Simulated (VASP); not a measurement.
# Neighbours in Na₂Te, shell by shell

Na₂Te, cubic, space group Fm3̄m (No. 225); a = 7.265 Å. The picture shows the structure after relaxing cell and atoms with r²SCAN in VASP.

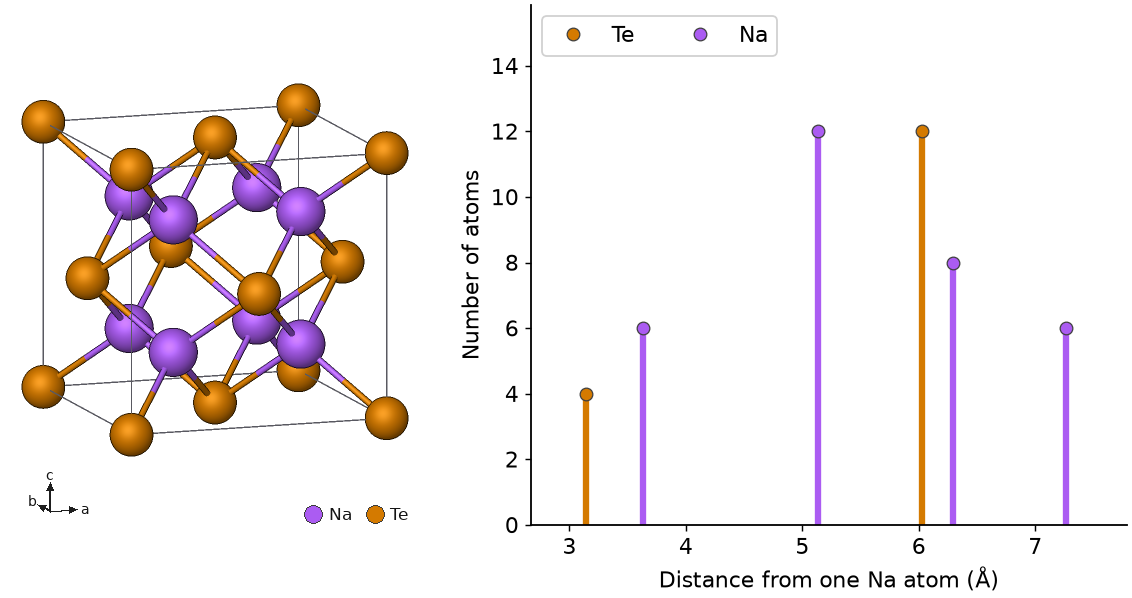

Counting outward from one Na, the atoms come in shells: 4 Te at 3.15 Å, 6 Na at 3.63 Å, 12 Na at 5.14 Å and 12 Te at 6.02 Å. These are the distances at which a pair distribution function of the crystal peaks. The nearest other Na atoms lie 3.63 Å away, 1.15 times as far as the first shell.

| distance (Å) | element | atoms |
| --- | --- | --- |
| 3.146 | Te | 4 |
| 3.633 | Na | 6 |
| 5.137 | Na | 12 |
| 6.024 | Te | 12 |
| 6.292 | Na | 8 |
| 7.265 | Na | 6 |

Run time: 7.2 min on 4 MPI ranks of AMD EPYC 7R43 (Zen 3), shared host (VASP, cell relaxation, r2SCAN, Na2Te, 3 atoms, k-mesh 8×8×8, cutoff 450 eV).
